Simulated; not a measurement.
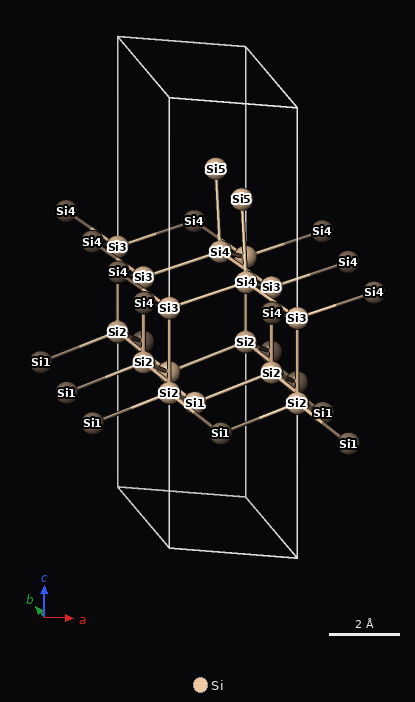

The starting structure (ball-and-stick view of the 1 × 2 repeat of the cell, with the vacuum cut short, seen slightly off an axis; neighbours outside the cell are drawn fainter; atoms are numbered from 1 in the order of the input). Near neighbours in the crystal (not all of them lie inside the picture): Si has 3 Si at 2.37 Å; Si has 4 Si at 2.33 to 2.50 Å; Si has 1 Si at 2.38 Å.

**Run report: Si, geometry relaxation (part 1 of 2)**

Si (slab, 5 atoms in the cell), computed with DFT PBE, scalar-relativistic, plane waves, PAW, PAW set soft_1, spin-polarised.

The structure derives from an entry of the Crystallography Open Database. The input holds or restrains some coordinates. Figures and captions count atoms from 1; the log counts them from 0 in places.

The program's output
```
Engine: dft, x86_64-unknown-linux-gnu
Pseudopotentials: kind: paw
Pseudopotential: Si, paw, valence charge 4, recommended cutoff 420 eV (normal), [file]
Functional definition: PBE
  parameter kappa = 0.804
  parameter beta = 0.06672455060314922
  exchange = pbe_x(kappa = kappa, mu = beta*pi^2/3)
  correlation = pbe_c(beta = beta)
Crystal: 5 atoms, lattice volume = 251.788 Å³
Basis set: ecut = 420 eV, 4949 PW (Γ), exchange–correlation on 54×54×270 points (8 copies of the dense FFT grid, shifted against one another)
Bands: 16, of which v1, the nominal top of the filled ones, is band 10 counted from 1 (9 counted from 0)
Symmetry: 1 space group operations
k-points: 41 of 81 (time reversal used)
Non-local potential: Si, projectors of the file, l = 0: 2, l = 1: 2, l = 2: 1
PAW form: soft (Blöchl's): semilocal exchange-correlation on the pseudo side does not see the compensation charge
PAW one-centre angular grid: Si, 110 points (default); XC on 64 Gauss nodes
Initial density: superposition of atomic densities (neutral atoms: chi_scale 0, normalization atom)
Starting moments: Σ|m| = 2 μB on 1 of 5 sites
Initial wavefunctions: pseudopotential atomic-orbital guess
Functional: x = pbe(κ = 0.804, μ = 0.2195149727645171), c = pbe(β = 0.06672455060314922)
SCF iter   1: F=—  HF=-3175.794216 eV  |F-HF|=—  |Δ(HF+E_count)|=         —  Δρ=1.77e-2 (↑1.77e-2 ↓1.44e-2)  dr2=6.12e0  dr2_m=1.95e-1  M=0.641 μB ∫|m|=0.808 μB  β_m=0.30  ethr=3.10e-3  p=-0.000 e·Å  D=-3.32e-8 V/Å  ΔV_dip=0.00 eV  dr2_dipole=1.88e0  V_vac-E_F(+/−)=6.02/6.02 eV  ⟨swp⟩=11.0  Hψ=12052  notcnv=0
efield: sawtooth ramp at fractional position 0.8459 (placed from the atoms, in the widest stretch of the axis that holds none; the zero of the levels goes with the place), width 0.0400; the density the first Hamiltonian is built on has a dipole p = -0.000 e·Å; the dipole correction subtracts the counter field D = -3.32e-8 V/Å, which shifts the + side's vacuum level by +0.00 eV against the − side's; the planar-averaged density in the ramp window peaks in size at 1.3e-7 e/Å³
preconditioner: auto → LDOS  [metal: Δε(μ)=0.014 eV  Ē_g=7.376 eV  σ=0.050 eV  W_gap=0.16  n_scr=10 (ndim 8)  ℏωp=10.5 eV  f_vac=0.448  D(μ)=3.13/eV (n_scr^D=8)]
spin=Collinear: LDOS preconditioning applied to the charge; magnetization (m = ρ↑ − ρ↓) channel mixes plain (no charge-response kernel on spin).
SCF iter   2: F=—  HF=-3175.592715 eV  |F-HF|=—  |Δ(HF+E_count)|=   2.02e-1  Δρ=1.27e-2 (↑1.27e-2 ↓1.04e-2)  dr2=3.00e0  dr2_m=1.11e-1  M=0.517 μB ∫|m|=0.758 μB  β_m=0.30  ethr=3.10e-3  p=0.011 e·Å  D=7.64e-3 V/Å  ΔV_dip=-0.15 eV  dr2_dipole=7.66e-1  V_vac-E_F(+/−)=5.68/5.83 eV  ⟨swp⟩=1.2  Hψ=2000  notcnv=0  defer=13  κ⁻¹=1.0e0(r=1)
SCF iter   3: F=—  HF=-3175.362287 eV  |F-HF|=—  |Δ(HF+E_count)|=   2.30e-1  Δρ=5.85e-3 (↑5.72e-3 ↓5.85e-3)  dr2=3.17e-1  dr2_m=6.56e-2  M=0.366 μB ∫|m|=0.683 μB  β_m=0.30  ethr=3.10e-3  p=0.029 e·Å  D=2.07e-2 V/Å  ΔV_dip=-0.40 eV  dr2_dipole=1.40e-1  V_vac-E_F(+/−)=4.94/5.34 eV  ⟨swp⟩=3.7  Hψ=2681  notcnv=0  defer=24  κ⁻¹=1.2e-3(r=2)
SCF iter   4: F=—  HF=-3175.445868 eV  |F-HF|=—  |Δ(HF+E_count)|=   8.36e-2  Δρ=5.27e-3 (↑5.27e-3 ↓4.55e-3)  dr2=2.13e-1  dr2_m=4.00e-2  M=0.307 μB ∫|m|=0.607 μB  β_m=0.30  ethr=1.59e-3  p=0.015 e·Å  D=1.06e-2 V/Å  ΔV_dip=-0.21 eV  dr2_dipole=7.22e-5  V_vac-E_F(+/−)=5.12/5.32 eV  ⟨swp⟩=1.3  Hψ=1945  notcnv=0  defer=113  κ⁻¹=8.7e-4(r=3)
SCF iter   5: F=—  HF=-3175.458614 eV  |F-HF|=—  |Δ(HF+E_count)|=   1.27e-2  Δρ=3.44e-3 (↑3.41e-3 ↓3.44e-3)  dr2=1.46e-2  dr2_m=2.53e-2  M=0.230 μB ∫|m|=0.541 μB  β_m=0.30  ethr=1.06e-3  p=-0.004 e·Å  D=-2.73e-3 V/Å  ΔV_dip=0.05 eV  dr2_dipole=4.84e-3  V_vac-E_F(+/−)=4.94/4.88 eV  ⟨swp⟩=2.8  Hψ=1927  notcnv=0  defer=113  κ⁻¹=2.2e-4(r=4)
SCF iter   6: F=—  HF=-3175.485456 eV  |F-HF|=—  |Δ(HF+E_count)|=   2.68e-2  Δρ=2.84e-3 (↑2.64e-3 ↓2.84e-3)  dr2=2.93e-2  dr2_m=1.68e-2  M=0.157 μB ∫|m|=0.495 μB  β_m=0.30  ethr=7.32e-5  p=-0.007 e·Å  D=-5.28e-3 V/Å  ΔV_dip=0.10 eV  dr2_dipole=2.02e-2  V_vac-E_F(+/−)=4.94/4.84 eV  ⟨swp⟩=2.6  Hψ=2374  notcnv=0  defer=116  κ⁻¹=8.1e-5(r=5)
SCF iter   7: F=—  HF=-3175.503186 eV  |F-HF|=—  |Δ(HF+E_count)|=   1.77e-2  Δρ=2.19e-3 (↑2.17e-3 ↓2.19e-3)  dr2=1.73e-3  dr2_m=1.09e-2  M=0.107 μB ∫|m|=0.459 μB  β_m=0.39  ethr=7.32e-5  p=-0.017 e·Å  D=-1.25e-2 V/Å  ΔV_dip=0.24 eV  dr2_dipole=9.31e-4  V_vac-E_F(+/−)=4.99/4.75 eV  ⟨swp⟩=1.2  Hψ=1359  notcnv=0  defer=116
Mixer restart at iter 7: flushing history
spin-set hold released at iteration 7 (site moments contracting): the magnetisation degrees of freedom join the quasi-Newton model from the next iteration; the mixer history was flushed
SCF iter   8: F=—  HF=-3175.519392 eV  |F-HF|=—  |Δ(HF+E_count)|=   1.62e-2  Δρ=1.74e-3 (↑1.64e-3 ↓1.74e-3)  dr2=6.35e-3  dr2_m=6.50e-3  M=0.046 μB ∫|m|=0.414 μB  β_m=0.65  ethr=8.67e-6  p=-0.018 e·Å  D=-1.29e-2 V/Å  ΔV_dip=0.25 eV  dr2_dipole=4.14e-3  V_vac-E_F(+/−)=5.01/4.76 eV  ⟨swp⟩=2.2  Hψ=1997  notcnv=0  defer=116
density mixer auto → msr1: a metal under ldos (density of states about μ 0.84 of a free-electron gas's, 10 screened modes)
SCF iter   9: F=—  HF=-3175.533913 eV  |F-HF|=—  |Δ(HF+E_count)|=   1.45e-2  Δρ=1.09e-3 (↑9.69e-4 ↓1.09e-3)  dr2=4.92e-3  dr2_m=2.38e-3  M=-0.018 μB ∫|m|=0.353 μB  β_m=0.82  ethr=8.67e-6  p=-0.020 e·Å  D=-1.42e-2 V/Å  ΔV_dip=0.28 eV  dr2_dipole=3.28e-3  V_vac-E_F(+/−)=5.05/4.77 eV  ⟨swp⟩=2.2  Hψ=2072  notcnv=0  defer=115
SCF iter  10: F=—  HF=-3175.542689 eV  |F-HF|=—  |Δ(HF+E_count)|=   8.78e-3  Δρ=1.87e-4 (↑1.87e-4 ↓1.59e-4)  dr2=1.07e-4  dr2_m=5.80e-5  M=-0.097 μB ∫|m|=0.256 μB  β_m=0.86  ethr=8.67e-6  p=-0.024 e·Å  D=-1.75e-2 V/Å  ΔV_dip=0.34 eV  dr2_dipole=2.15e-6  V_vac-E_F(+/−)=5.11/4.77 eV  ⟨swp⟩=2.1  Hψ=2450  notcnv=0  defer=115
SCF iter  11: F=—  HF=-3175.542989 eV  |F-HF|=—  |Δ(HF+E_count)|=   3.00e-4  Δρ=1.12e-4 (↑1.12e-4 ↓8.80e-5)  dr2=2.26e-5  dr2_m=2.24e-5  M=-0.106 μB ∫|m|=0.235 μB  β_m=0.93  ethr=5.36e-7  p=-0.024 e·Å  D=-1.73e-2 V/Å  ΔV_dip=0.34 eV  dr2_dipole=1.00e-5  V_vac-E_F(+/−)=5.11/4.77 eV  ⟨swp⟩=2.3  Hψ=2170  notcnv=0  defer=116
SCF iter  12: F=—  HF=-3175.543136 eV  |F-HF|=—  |Δ(HF+E_count)|=   1.48e-4  Δρ=7.69e-5 (↑7.69e-5 ↓6.02e-5)  dr2=1.93e-5  dr2_m=1.04e-5  M=-0.109 μB ∫|m|=0.218 μB  β_m=0.97  ethr=7.81e-8  p=-0.024 e·Å  D=-1.73e-2 V/Å  ΔV_dip=0.34 eV  dr2_dipole=1.22e-5  V_vac-E_F(+/−)=5.11/4.77 eV  ⟨swp⟩=15.7  Hψ=10169  notcnv=0
SCF iter  13: F=—  HF=-3175.543221 eV  |F-HF|=—  |Δ(HF+E_count)|=   8.43e-5  Δρ=5.50e-5 (↑5.50e-5 ↓5.16e-5)  dr2=4.24e-6  dr2_m=6.38e-6  M=-0.107 μB ∫|m|=0.200 μB  β_m=0.98  ethr=7.81e-8  p=-0.024 e·Å  D=-1.72e-2 V/Å  ΔV_dip=0.33 eV  dr2_dipole=1.06e-6  V_vac-E_F(+/−)=5.10/4.77 eV  ⟨swp⟩=6.0  Hψ=7516  notcnv=0
SCF iter  14: F=—  HF=-3175.543290 eV  |F-HF|=—  |Δ(HF+E_count)|=   6.91e-5  Δρ=4.93e-5 (↑3.67e-5 ↓4.93e-5)  dr2=1.88e-5  dr2_m=3.94e-6  M=-0.099 μB ∫|m|=0.181 μB  β_m=0.99  ethr=2.12e-8  p=-0.024 e·Å  D=-1.71e-2 V/Å  ΔV_dip=0.33 eV  dr2_dipole=1.02e-5  V_vac-E_F(+/−)=5.10/4.77 eV  ⟨swp⟩=8.6  Hψ=7485  notcnv=0  recentre
SCF iter  15: F=—  HF=-3175.543319 eV  |F-HF|=—  |Δ(HF+E_count)|=   2.94e-5  Δρ=4.07e-5 (↑2.81e-5 ↓4.07e-5)  dr2=1.58e-5  dr2_m=2.12e-6  M=-0.093 μB ∫|m|=0.174 μB  β_m=0.91  ethr=2.12e-8  p=-0.024 e·Å  D=-1.71e-2 V/Å  ΔV_dip=0.33 eV  dr2_dipole=8.01e-6  V_vac-E_F(+/−)=5.10/4.77 eV  ⟨swp⟩=3.5  Hψ=2715  notcnv=0
SCF iter  16: F=—  HF=-3175.543344 eV  |F-HF|=—  |Δ(HF+E_count)|=   2.43e-5  Δρ=2.90e-5 (↑1.60e-5 ↓2.90e-5)  dr2=1.24e-5  dr2_m=9.75e-7  M=-0.087 μB ∫|m|=0.162 μB  β_m=0.88  ethr=2.12e-8  p=-0.024 e·Å  D=-1.71e-2 V/Å  ΔV_dip=0.33 eV  dr2_dipole=7.46e-6  V_vac-E_F(+/−)=5.10/4.77 eV  ⟨swp⟩=8.7  Hψ=7262  notcnv=0
SCF iter  17: F=—  HF=-3175.543359 eV  |F-HF|=—  |Δ(HF+E_count)|=   1.59e-5  Δρ=9.27e-6 (↑6.75e-6 ↓9.27e-6)  dr2=8.57e-7  dr2_m=1.24e-7  M=-0.081 μB ∫|m|=0.148 μB  β_m=0.86  ethr=2.12e-8  p=-0.024 e·Å  D=-1.71e-2 V/Å  ΔV_dip=0.33 eV  dr2_dipole=4.84e-7  V_vac-E_F(+/−)=5.10/4.76 eV  ⟨swp⟩=8.2  Hψ=7353  notcnv=0
SCF iter  18: F=—  HF=-3175.543362 eV  |F-HF|=—  |Δ(HF+E_count)|=   2.22e-6  Δρ=2.91e-6 (↑2.91e-6 ↓2.60e-6)  dr2=1.69e-8  dr2_m=1.56e-8  M=-0.079 μB ∫|m|=0.142 μB  β_m=0.92  ethr=4.29e-9  p=-0.024 e·Å  D=-1.72e-2 V/Å  ΔV_dip=0.33 eV  dr2_dipole=1.74e-9  V_vac-E_F(+/−)=5.10/4.76 eV  ⟨swp⟩=6.6  Hψ=6201  notcnv=0
SCF iter  19: F=-3175.543362 eV  HF=-3175.543362 eV  |F-HF|=9.30e-9  |Δ(HF+E_count)|=   1.61e-7  Δρ=1.20e-6 (↑1.07e-6 ↓1.20e-6)  dr2=1.31e-8  dr2_m=2.52e-9  M=-0.079 μB ∫|m|=0.141 μB  ethr=8.46e-11  p=-0.024 e·Å  D=-1.72e-2 V/Å  ΔV_dip=0.33 eV  dr2_dipole=6.82e-9  V_vac-E_F(+/−)=5.10/4.76 eV  ⟨swp⟩=4.0  Hψ=4523  notcnv=0
SCF 1 converged in 19 iterations: F = -3175.543362 eV  dr2 = 1.31e-8
  greatest PAW one-centre occupation: 0.733 electrons in one spin orbital (limit 2), on the Si atom at site 4 (counted from 0), in its partial waves of l = 0
relax step   1: F+E_penalty+E_count = -3175.54336181 eV  Δ(F+E_penalty+E_count) = +0.000e0 eV  max|allowed force component| = 3.454e-3 eV/Å  Δτ_max = 0.0000 Å  (19 SCF iters, dr2 threshold 1.56e-5 eV, accepted)
Initial density: handed on by an earlier stage of this run
Starting moments: Σ|m| = 2 μB on 1 of 5 sites; this step starts from the density that it was given
Initial wavefunctions: those handed on with the density
iter 1 solved again at ethr=6.47e-11 eV; its pass at ethr=3.10e-3 eV (dr2=1.29e-8 eV) is discarded
```

Timing: a run of the PBE relaxation behind this (5 atoms in its input) took 3 min (wall time) on one thread of AMD EPYC 7R43 (Zen 3), with a peak memory of 0.66 GiB. Command: `dft run input.yaml --threads 1 --pin off --max-ram 3072MiB --backend cpu --events-out ev --progress --plain --runs-dir out`. The host was shared, so the time is rough. The program was a development build.
